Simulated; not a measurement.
## Optical response of a layer of SnSeS (model structure)

A sheet has no bulk dielectric constant, so the results for SnSeS (model structure) are given per area. The cell was made here by substitution or stacking, whether or not such a phase is known.

Calculated with an electronic-structure code; DFT, PBE, plane-wave PAW, default files, scalar-relativistic, independent-particle optical response without local fields.

## 1. The structure

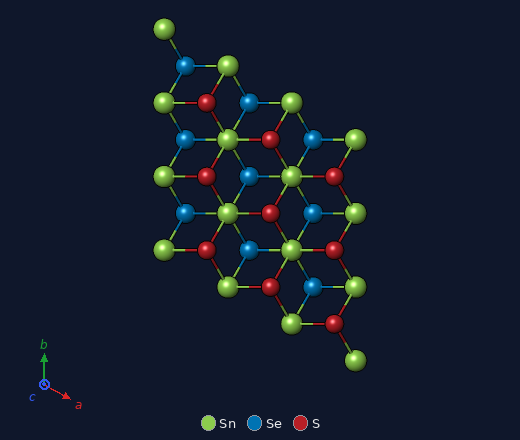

Start, viewed from above; tin green, selenium blue, sulfur red. 3×3×1 cells are drawn. Some periodic images of atoms are drawn too.

The cell holds 3 atoms: 1 Sn, 1 Se and 1 S. Cell: a = 3.675 Å, b = 3.675 Å, c = 29.694 Å, α = 90.0°, β = 90.0°, γ = 120.0°. The Se of the upper face replaced by S in a single layer of SnSe2. Vacuum lies along c. The height across the vacuum is the one that the program set for its solve, not the one typed.

Structure file:

```cif
data_structure
_symmetry_space_group_name_H-M 'P 1'
_symmetry_Int_Tables_number 1
_cell_length_a 3.6753
_cell_length_b 3.6753
_cell_length_c 29.6938
_cell_angle_alpha 90.000
_cell_angle_beta 90.000
_cell_angle_gamma 120.000
_cell_volume 347.35
loop_
_atom_site_label
_atom_site_type_symbol
_atom_site_fract_x
_atom_site_fract_y
_atom_site_fract_z
_atom_site_occupancy
Sn1 Sn 0.00000 0.00000 0.32087 1
Se2 Se 0.33333 0.66667 0.27125 1
S3 S 0.66667 0.33333 0.37049 1
```

## 2. Relaxation

The structure was built or cut out here, so it is relaxed before any spectrum is computed.

This step: DFT, PBE, plane-wave PAW, default files, scalar-relativistic, relaxation.

Input file input.yaml:

```yaml
crystal:
  lattice:
    - [3.67525198, 0.0, 0.0]
    - [-1.83762599, 3.18286158, 0.0]
    - [0.0, 0.0, 19.055728]
  atoms:
    - { symbol: Sn, position: [0.0, 0.0, 0.5] }
    - { symbol: Se, position: [0.33333333, 0.66666667, 0.42267724] }
    - { symbol: S, position: [0.66666667, 0.33333333, 0.57732276] }
  periodic: [true, true, false]
kpoints:
  mp_grid: { grid: [8, 8, 1] }
scf:
  occupations: { method: fermi_dirac, width: 0.05 }
hamiltonian:
  xc: pbe
  pseudopotentials: { kind: paw }
output:
  forces: true
  stress: true
relax:
  f_tol: 0.02
  max_steps: 50
  cell: {}
```

Launch:

```bash
dft run input.yaml --threads 4 --pin off --max-ram 8192MiB --backend cpu --events-out ev --progress --plain --runs-dir out
```

Numbers of over 12 decimals in the logs are rounded to 6 here.

What it wrote:

```text
Warning: crystal.periodic: the lattice vector that does not repeat stood 0.000° off the slab's normal, 19.056 Å along it as the deck builds it. The run solves the slab on a vector along the normal, 29.694 Å long, with every atom where it was (on the deck's vector they left 16.11 Å outside them, and the widest stretch free of ions among them is 1.47 Å). A fractional position that the run reports is one of the run's ce [...]
crystal.periodic: the lattice vector that does not repeat stood 0.000° off the slab's normal, 19.056 Å along it as the deck builds it. The run solves the slab on a vector along the normal, 29.694 Å long, with every atom where it was (on the deck's vector they left 16.11 Å outside them, and the widest stretch free of ions among them is 1.47 Å). A fractional position that the run reports is one of the run's cell, which [...]
Engine: dft, x86_64-unknown-linux-gnu
Pseudopotentials: kind: paw
Pseudopotential: Sn, paw, valence charge 14, recommended cutoff 420 eV (normal), Sn.paw
Pseudopotential: Se, paw, valence charge 16, recommended cutoff 420 eV (normal), Se.paw
Pseudopotential: S, paw, valence charge 6, recommended cutoff 420 eV (normal), S.paw
Functional definition: PBE
  parameter kappa = 0.804
  parameter beta = 0.066725
  exchange = pbe_x(kappa = kappa, mu = beta*pi^2/3)
  correlation = pbe_c(beta = beta)
Crystal: 3 atoms, lattice volume = 347.352 Å³
Basis set: ecut = 420 eV, 6783 PW (Γ), exchange–correlation on 50×50×400 points (8 copies of the dense FFT grid, shifted against one another)
Bands: 22, of which v1, the nominal top of the filled ones, is band 18 counted from 1 (17 counted from 0)
Symmetry: 6 space group operations
Space group: P3m1 (ITA 156), of the structure as read, at distance tolerance 7.0e-5 Å
k-points: 10 of 64 (time reversal used)
Non-local potential: Sn, projectors of the file, l = 0: 2, l = 1: 2, l = 2: 2, l = 3: 2
Non-local potential: Se, projectors of the file, l = 0: 2, l = 1: 2, l = 2: 3, l = 3: 1
Non-local potential: S, projectors of the file, l = 0: 2, l = 1: 2, l = 2: 2
PAW form: soft (Blöchl's): semilocal exchange-correlation on the pseudo side does not see the compensation charge
PAW one-centre angular grid: Sn, 590 points (default); XC on 64 Gauss nodes
PAW one-centre angular grid: Se, 590 points (default); XC on 64 Gauss nodes
PAW one-centre angular grid: S, 110 points (default); XC on 64 Gauss nodes
Initial density: superposition of atomic densities (neutral atoms: chi_scale 0, normalization atom), corrected by the library's trained network
Initial wavefunctions: pseudopotential atomic-orbital guess
Functional: x = pbe(κ = 0.804, μ = 0.219515), c = pbe(β = 0.066725)
SCF iter   1: F=—  HF=-12396.158646 eV  |F-HF|=—  |Δ(HF+E_count)|=         —  Δρ=9.32e-4  dr2=1.64e-2  ethr=1.77e-3  ⟨swp⟩=14.8  Hψ=1853  notcnv=0
preconditioner: auto → none  [insulator: Δε(μ)=1.337 eV  Ē_g=16.065 eV  σ=0.050 eV  W_gap=1.00  n_scr=16 (ndim 8)  ℏωp=10.2 eV  f_vac=0.775  D(μ)=0.00/eV (n_scr^D=0)  ε∞_Penn≈1.4]
SCF iter   2: F=—  HF=-12396.172589 eV  |F-HF|=—  |Δ(HF+E_count)|=   1.39e-2  Δρ=1.86e-3  dr2=1.37e-1  ethr=4.56e-5  ⟨swp⟩=4.9  Hψ=643  notcnv=0
SCF iter   3: F=—  HF=-12396.157068 eV  |F-HF|=—  |Δ(HF+E_count)|=   1.55e-2  Δρ=3.38e-4  dr2=1.92e-3  ethr=4.56e-5  ⟨swp⟩=4.5  Hψ=469  notcnv=0
SCF iter   4: F=—  HF=-12396.157353 eV  |F-HF|=—  |Δ(HF+E_count)|=   2.85e-4  Δρ=1.57e-4  dr2=1.74e-4  ethr=5.33e-6  ⟨swp⟩=3.0  Hψ=347  notcnv=0
SCF iter   5: F=—  HF=-12396.157605 eV  |F-HF|=—  |Δ(HF+E_count)|=   2.51e-4  Δρ=6.12e-5  dr2=9.28e-6  ethr=4.84e-7  ⟨swp⟩=3.3  Hψ=412  notcnv=0
SCF iter   6: F=—  HF=-12396.157683 eV  |F-HF|=—  |Δ(HF+E_count)|=   7.86e-5  Δρ=1.91e-5  dr2=8.32e-7  ethr=2.58e-8  ⟨swp⟩=4.0  Hψ=471  notcnv=0
SCF iter   7: F=-12396.157688 eV  HF=-12396.157688 eV  |F-HF|=2.81e-9  |Δ(HF+E_count)|=   4.73e-6  Δρ=2.94e-6  dr2=3.19e-8  ethr=2.78e-10  ⟨swp⟩=5.6  Hψ=1220  notcnv=0
SCF 1 converged in 7 iterations: F = -12396.157688 eV  dr2 = 3.19e-8
  greatest PAW one-centre occupation: 1.000 electrons in one spin orbital (limit 2), on the Se atom at site 1 (counted from 0), in its partial waves of l = 2
relax step   1: F+E_penalty+E_count = -12396.15768799 eV  Δ(F+E_penalty+E_count) = +0.000e0 eV  max|allowed force component| = 1.994e0 eV/Å  Δτ_max = 0.0000 Å  P = +5.071 N/m  Ω = 347.352 Å³  fix = [c, alpha, beta]  reactions: c +0.000 N/m  (7 SCF iters, dr2 threshold 1.00e-7 eV, accepted)
Crystal: 3 atoms, lattice volume = 354.230 Å³
Basis set: ecut = 420 eV, 6939 PW (Γ), exchange–correlation on 50×50×400 points (8 copies of the dense FFT grid, shifted against one another)
Initial density: handed on by an earlier stage of this run
Initial wavefunctions: those handed on with the density
iter 1 solved again at ethr=1.44e-3 eV; its pass at ethr=3.10e-3 eV (dr2=5.17e-1 eV) is discarded
SCF iter   1: F=—  HF=-12396.364191 eV  |F-HF|=—  |Δ(HF+E_count)|=         —  Δρ=4.96e-3  dr2=5.17e-1  ethr=1.44e-3  ⟨swp⟩=1.7  Hψ=1775  notcnv=0
preconditioner: auto → none  [insulator: Δε(μ)=0.658 eV  Ē_g=9.305 eV  σ=0.050 eV  W_gap=1.00  n_scr=16 (ndim 8)  ℏωp=7.9 eV  f_vac=0.765  D(μ)=0.01/eV (n_scr^D=0)  ε∞_Penn≈1.7]
SCF iter   2: F=—  HF=-12397.124222 eV  |F-HF|=—  |Δ(HF+E_count)|=   7.60e-1  Δρ=1.59e-2  dr2=1.10e1  ethr=1.44e-3  ⟨swp⟩=6.9  Hψ=646  notcnv=0  recentre
preconditioner: auto → LDOS  [insulator: Δε(μ)=0.208 eV  Ē_g=9.253 eV  σ=0.050 eV  W_gap=0.73  n_scr=16 (ndim 8)  ℏωp=7.9 eV  f_vac=0.765  D(μ)=0.93/eV (n_scr^D=6)  ε∞_Penn≈1.7  β→1.0]
SCF iter   3: F=—  HF=-12396.323556 eV  |F-HF|=—  |Δ(HF+E_count)|=   8.01e-1  Δρ=3.30e-3  dr2=2.14e-1  ethr=1.44e-3  ⟨swp⟩=6.0  Hψ=588  notcnv=0
SCF iter   4: F=—  HF=-12396.295990 eV  |F-HF|=—  |Δ(HF+E_count)|=   2.76e-2  Δρ=8.88e-4  dr2=2.69e-3  ethr=5.95e-4  ⟨swp⟩=3.3  Hψ=399  notcnv=0
SCF iter   5: F=—  HF=-12396.295195 eV  |F-HF|=—  |Δ(HF+E_count)|=   7.95e-4  Δρ=2.46e-4  dr2=1.17e-3  ethr=7.47e-6  ⟨swp⟩=3.6  Hψ=501  notcnv=0
SCF iter   6: F=—  HF=-12396.295096 eV  |F-HF|=—  |Δ(HF+E_count)|=   9.87e-5  Δρ=8.26e-5  dr2=6.92e-5  ethr=3.25e-6  ⟨swp⟩=3.0  Hψ=381  notcnv=0
SCF iter   7: F=—  HF=-12396.295054 eV  |F-HF|=—  |Δ(HF+E_count)|=   4.20e-5  Δρ=2.15e-5  dr2=7.42e-6  ethr=1.92e-7  ⟨swp⟩=3.9  Hψ=534  notcnv=0
SCF iter   8: F=—  HF=-12396.295053 eV  |F-HF|=—  |Δ(HF+E_count)|=   9.46e-7  Δρ=8.60e-6  dr2=4.16e-7  ethr=2.06e-8  ⟨swp⟩=2.9  Hψ=321  notcnv=0
SCF iter   9: F=-12396.295054 eV  HF=-12396.295054 eV  |F-HF|=2.05e-8  |Δ(HF+E_count)|=   1.38e-7  Δρ=3.99e-6  dr2=8.33e-8  ethr=8.33e-10  ⟨swp⟩=6.5  Hψ=910  notcnv=0
SCF 2 converged in 9 iterations: F = -12396.295054 eV  dr2 = 8.33e-8
relax step   2: F+E_penalty+E_count = -12396.29505362 eV  Δ(F+E_penalty+E_count) = -1.374e-1 eV  max|allowed force component| = 1.100e0 eV/Å  Δτ_max = 0.1928 Å  P = +0.998 N/m  Ω = 354.230 Å³  energy of the carried Pulay correction = -3.992e-4 eV  fix = [c, alpha, beta]  reactions: c +0.000 N/m  (9 SCF iters, dr2 threshold 3.00e-7 eV, accepted)
Crystal: 3 atoms, lattice volume = 369.088 Å³
Basis set: ecut = 420 eV, 7239 PW (Γ), exchange–correlation on 50×50×400 points (8 copies of the dense FFT grid, shifted against one another)
iter 1 solved again at ethr=1.91e-4 eV; its pass at ethr=3.10e-3 eV (dr2=6.87e-2 eV) is discarded
SCF iter   1: F=—  HF=-12396.399456 eV  |F-HF|=—  |Δ(HF+E_count)|=         —  Δρ=2.33e-3  dr2=6.99e-2  ethr=1.91e-4  ⟨swp⟩=2.0  Hψ=1737  notcnv=0
preconditioner: auto → none  [insulator: Δε(μ)=0.784 eV  Ē_g=9.384 eV  σ=0.050 eV  W_gap=1.00  n_scr=16 (ndim 8)  ℏωp=7.7 eV  f_vac=0.773  D(μ)=0.00/eV (n_scr^D=0)  ε∞_Penn≈1.7]
SCF iter   2: F=—  HF=-12396.455738 eV  |F-HF|=—  |Δ(HF+E_count)|=   5.63e-2  Δρ=4.09e-3  dr2=6.49e-1  ethr=1.91e-4  ⟨swp⟩=5.7  Hψ=543  notcnv=0  recentre
SCF iter   3: F=—  HF=-12396.390988 eV  |F-HF|=—  |Δ(HF+E_count)|=   6.47e-2  Δρ=1.56e-3  dr2=2.41e-2  ethr=1.91e-4  ⟨swp⟩=4.8  Hψ=486  notcnv=0
SCF iter   4: F=—  HF=-12396.386886 eV  |F-HF|=—  |Δ(HF+E_count)|=   4.10e-3  Δρ=6.56e-4  dr2=1.44e-3  ethr=6.71e-5  ⟨swp⟩=2.0  Hψ=305  notcnv=0
SCF iter   5: F=—  HF=-12396.386527 eV  |F-HF|=—  |Δ(HF+E_count)|=   3.59e-4  Δρ=1.61e-4  dr2=5.71e-5  ethr=4.01e-6  ⟨swp⟩=3.7  Hψ=472  notcnv=0
SCF iter   6: F=—  HF=-12396.386505 eV  |F-HF|=—  |Δ(HF+E_count)|=   2.21e-5  Δρ=5.32e-5  dr2=1.61e-5  ethr=1.59e-7  ⟨swp⟩=3.2  Hψ=433  notcnv=0
SCF iter   7: F=—  HF=-12396.386502 eV  |F-HF|=—  |Δ(HF+E_count)|=   2.83e-6  Δρ=1.58e-5  dr2=1.27e-6  ethr=4.46e-8  ⟨swp⟩=2.9  Hψ=384  notcnv=0
SCF iter   8: F=-12396.386502 eV  HF=-12396.386502 eV  |F-HF|=1.02e-7  |Δ(HF+E_count)|=   1.86e-7  Δρ=4.32e-6  dr2=1.21e-7  ethr=8.33e-10  ⟨swp⟩=7.1  Hψ=1017  notcnv=0
SCF 3 converged in 8 iterations: F = -12396.386502 eV  dr2 = 1.21e-7
relax step   3: F+E_penalty+E_count = -12396.38650196 eV  Δ(F+E_penalty+E_count) = -9.145e-2 eV  max|allowed force component| = 2.748e-1 eV/Å  Δτ_max = 0.0999 Å  P = -0.040 N/m  Ω = 369.088 Å³  energy of the carried Pulay correction = -1.236e-3 eV  fix = [c, alpha, beta]  reactions: c -0.000 N/m  (8 SCF iters, dr2 threshold 3.00e-7 eV, accepted)
[...]
relax step   4: F+E_penalty+E_count = -12396.38551088 eV  Δ(F+E_penalty+E_count) = +9.911e-4 eV  max|allowed force component| = 2.524e-1 eV/Å  Δτ_max = 0.0243 Å  P = -0.189 N/m  Ω = 368.732 Å³  energy of the carried Pulay correction = -1.216e-3 eV  fix = [c, alpha, beta]  (8 SCF iters, dr2 threshold 3.00e-7 eV, rejected (line search))
[...]
relax step   5: F+E_penalty+E_count = -12396.38883897 eV  Δ(F+E_penalty+E_count) = -2.337e-3 eV  max|allowed force component| = 6.269e-3 eV/Å  Δτ_max = 0.0111 Å  P = -0.040 N/m  Ω = 368.864 Å³  energy of the carried Pulay correction = -1.223e-3 eV  fix = [c, alpha, beta]  reactions: c -0.000 N/m  (13 SCF iters, accepted)
Basis set: ecut = 420 eV, 7239 PW (Γ), exchange–correlation on 54×54×400 points (8 copies of the dense FFT grid, shifted against one another)
Initial wavefunctions: pseudopotential atomic-orbital guess (no wavefunctions were taken with the density)
iter 1 solved again at ethr=4.59e-7 eV; its pass at ethr=3.10e-3 eV (dr2=1.65e-4 eV) is discarded
SCF iter   1: F=—  HF=-12396.380584 eV  |F-HF|=—  |Δ(HF+E_count)|=         —  Δρ=2.53e-4  dr2=6.34e-6  ethr=4.59e-7  ⟨swp⟩=5.6  Hψ=2490  notcnv=0
preconditioner: auto → none  [insulator: Δε(μ)=0.967 eV  Ē_g=9.389 eV  σ=0.050 eV  W_gap=1.00  n_scr=16 (ndim 8)  ℏωp=7.7 eV  f_vac=0.772  D(μ)=0.00/eV (n_scr^D=0)  ε∞_Penn≈1.7]
SCF iter   2: F=—  HF=-12396.386724 eV  |F-HF|=—  |Δ(HF+E_count)|=   6.14e-3  Δρ=1.27e-4  dr2=1.72e-6  ethr=1.76e-8  ⟨swp⟩=4.6  Hψ=521  notcnv=0
SCF iter   3: F=—  HF=-12396.389560 eV  |F-HF|=—  |Δ(HF+E_count)|=   2.84e-3  Δρ=3.58e-5  dr2=2.00e-6  ethr=4.78e-9  ⟨swp⟩=3.3  Hψ=359  notcnv=0
SCF iter   4: F=—  HF=-12396.389855 eV  |F-HF|=—  |Δ(HF+E_count)|=   2.95e-4  Δρ=1.98e-5  dr2=6.94e-6  ethr=4.78e-9  ⟨swp⟩=3.5  Hψ=388  notcnv=0  recentre
SCF iter   5: F=—  HF=-12396.389910 eV  |F-HF|=—  |Δ(HF+E_count)|=   5.48e-5  Δρ=1.08e-5  dr2=4.40e-7  ethr=4.78e-9  ⟨swp⟩=2.1  Hψ=275  notcnv=0
SCF iter   6: F=—  HF=-12396.389966 eV  |F-HF|=—  |Δ(HF+E_count)|=   5.64e-5  Δρ=2.09e-6  dr2=7.56e-9  ethr=1.22e-9  ⟨swp⟩=2.7  Hψ=300  notcnv=0
SCF iter   7: F=—  HF=-12396.389970 eV  |F-HF|=—  |Δ(HF+E_count)|=   4.10e-6  Δρ=4.26e-7  dr2=5.07e-10  ethr=2.10e-11  ⟨swp⟩=3.6  Hψ=423  notcnv=0
SCF iter   8: F=—  HF=-12396.389970 eV  |F-HF|=—  |Δ(HF+E_count)|=   3.05e-7  Δρ=8.55e-8  dr2=3.21e-11  ethr=1.41e-12  ⟨swp⟩=3.3  Hψ=397  notcnv=0
SCF iter   9: F=-12396.389971 eV  HF=-12396.389971 eV  |F-HF|=4.81e-9  |Δ(HF+E_count)|=   2.02e-8  Δρ=2.99e-8  dr2=1.93e-12  ethr=1.00e-12  ⟨swp⟩=9.0  Hψ=1214  notcnv=0
SCF 6 converged in 9 iterations: F = -12396.389971 eV  dr2 = 1.93e-12
relax step   6: F+E_penalty+E_count = -12396.38997052 eV  Δ(F+E_penalty+E_count) = -1.132e-3 eV  max|allowed force component| = 7.039e-3 eV/Å  Δτ_max = 0.0000 Å  P = -0.043 N/m  Ω = 368.864 Å³  fix = [c, alpha, beta]  reactions: c -0.000 N/m  stress off target by 4.31e-2 N/m on what of the cell is left free  SCF on the basis re-selected at this cell (its energy is not comparable with the rows above)  (9 SCF iters)
basis re-selected at this cell: Δ(F+E_penalty+E_count) = -1.132e-3 eV, ΔP = -0.003 N/m vs the last step (what re-selecting the basis moved, of the pressure what is left beyond the Pulay correction that the steps carried, after the strain that the cell walked since its last selection, with what the two solves' SCF thresholds leave and, on support functions, any second-order correction that the steps lacked; it is no measure of the basis error at this ecutwfc). The dense FFT grid was sized anew with the basis: this SCF ran on 27×27×200 points, the steps before it on 25×25×200, so part of this shift can come from that change (see relax.cell in the input reference). [rest of the remark cut]
SCF converged after 9 iterations
Free energy (F): -12396.389971 eV
Harris-Foulkes:  -12396.389971 eV  (|F-HF|=4.81e-9)
Internal energy: -12396.389961 eV  (E = F + TS)
E sigma→0 (E₀):  -12396.389966 eV
Entropy (-TS):   -0.000009 eV (-0.003 meV/atom)
Fermi energy:    -5.749611 eV
--- Per-component energies (eV) ---
  E_band       = -979.955069
  E_kinetic    = 410.923440
  E_local      = -60168.961333  (includes V_loc(G=0)·N_el)
  E_nonlocal   = -597.913963
  E_hartree    = 29902.250852
  E_xc         = -581.388814
  E_vxc        = -278.809803  (∫ρ·V_xc dr)
  E_paw        = -6653.321275  (= ΣΔE_a)
  E_vpaw       = -149.694445  (= ΣTr[D̂ρ^β])
  E_aug_tail   = -0.000610  (compensation charges beyond the density's cutoff)
  E_ewald      = 25292.021744
  E_smearing   = -0.000009  (= −TS)
  E_closure    = -0.000000  (closes the sum)
  Σ components = -12396.389971   (vs F -12396.389971, Δ=0.00e0)
--- Forces (eV/Å), atoms counted from 1 ---
  atom   1  Sn    -0.00000000    -0.00000000    -0.00210181
  atom   2  Se    -0.00000000    -0.00000000     0.00703911
  atom   3  S      0.00000000     0.00000000    -0.00493658
  max |Σ_I F_I| component: 7.14e-7 eV/Å
--- 2D stress c σ (N/m, compression-positive) ---
       -0.043129       0.000000       0.000000
        0.000000      -0.043129       0.000000
        0.000000       0.000000      -0.000000
  P = ½ c Tr σ = -0.0431 N/m
--- Relaxed structure (5 steps of the walk, 4 accepted, 1 SCFs on fresh bases) ---
  F+E_penalty+E_count = -12396.38997052 eV   max|allowed force component| = 7.039e-3 eV/Å   (the final SCF, on the basis selected at the relaxed cell)
  cell:  # Å, volume = 368.8639 Å³
    - [3.787347, 0, 0]
    - [-1.893674, 3.279939, 0]
    - [0, 0, 29.693766]
  atoms:
    - { symbol: Sn, position: [1.0579530991158107e-18, 0, 0.322640] }
    - { symbol: Se, position: [0.333333, 0.666667, 0.268249] }
    - { symbol: S, position: [0.666667, 0.333333, 0.371724] }
```

The job ended after 7.7 s (4 threads of AMD EPYC 9R45, shared host; peak memory 0.69 GiB).

With the open boundary the program solves in a cell lengthened to 29.7 Å along the normal; volumes below are of that cell.

The steps of the relaxation:

```csv
step,energy less that of the first step (eV),largest force component (eV/Å),volume (Å³)
1,0.0000,1.9944,347.35
2,-0.1374,1.1002,354.23
3,-0.2288,0.2748,369.09
4,-0.2278,0.2524,368.73
5,-0.2312,0.0063,368.86
6*,-0.2323,0.0070,368.86
```

Relaxation steps marked * repeat the geometry before them on a plane-wave basis chosen anew for their cell, so energy and pressure can jump there. Relaxation step 4 was tried and not accepted.

Forces are held to the 6 operations that the run works with; a distortion that breaks them can't arise in this run.

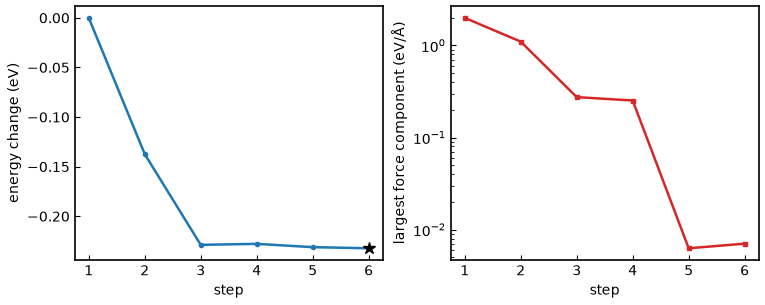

Energy and largest force along the relaxation. Stars mark steps on a basis chosen anew.

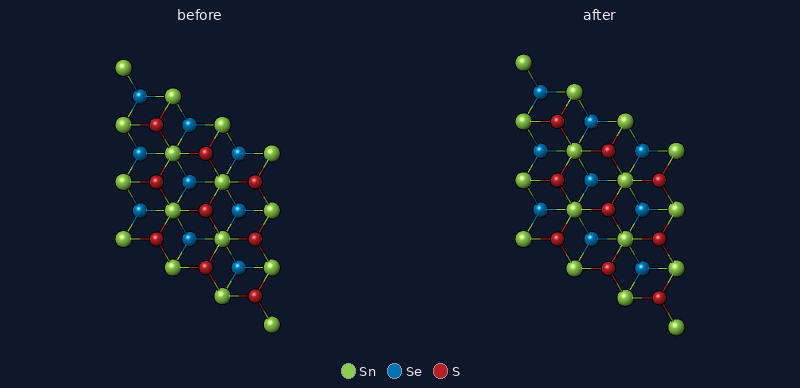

Before and after, at one scale.

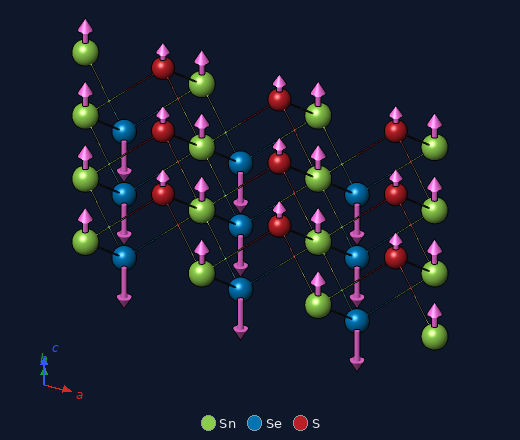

Displacements in the relaxation, exaggerated, measured against the changing cell; the longest in the cell stands for 0.09 Å. 3×3×1 cells are drawn. Some periodic images of atoms are drawn too.

| cell as run | before | after | change |
| --- | --- | --- | --- |
| a (Å) | 3.675 | 3.787 | +3.1 % |
| b (Å) | 3.675 | 3.787 | +3.0 % |

The atoms that moved most (Å, along periodic axes as changes of fractional coordinates times the final cell, across vacuum about the mean position):

```csv
atom,dx,dy,dz,length
Se2,0.000,0.000,-0.089,0.089
Sn1,0.000,0.000,0.053,0.053
S3,0.000,0.000,0.037,0.037
```

The relaxed structure:

```xyz
3
Lattice="3.7873 0.0000 0.0000 -1.8937 3.2799 0.0000 0.0000 0.0000 29.6938" Properties=species:S:1:pos:R:3
Sn    0.0000    0.0000    9.5804
Se    0.0000    2.1866    7.9653
S     1.8937    1.0933   11.0379
```

The relaxation ends with a largest force component of 0.0070 eV/Å.

(Continued in part 2 of 2.)

[Logs are printed without paths, hosts, clocks, repeated set-up lines and the standing remarks that a program may print on its own settings, such as how far it seeks lower states.]

[Hosts, paths, dates, database ids (printed as entryN), source tags and the programs' standing remarks are cut or masked in the printed files.]
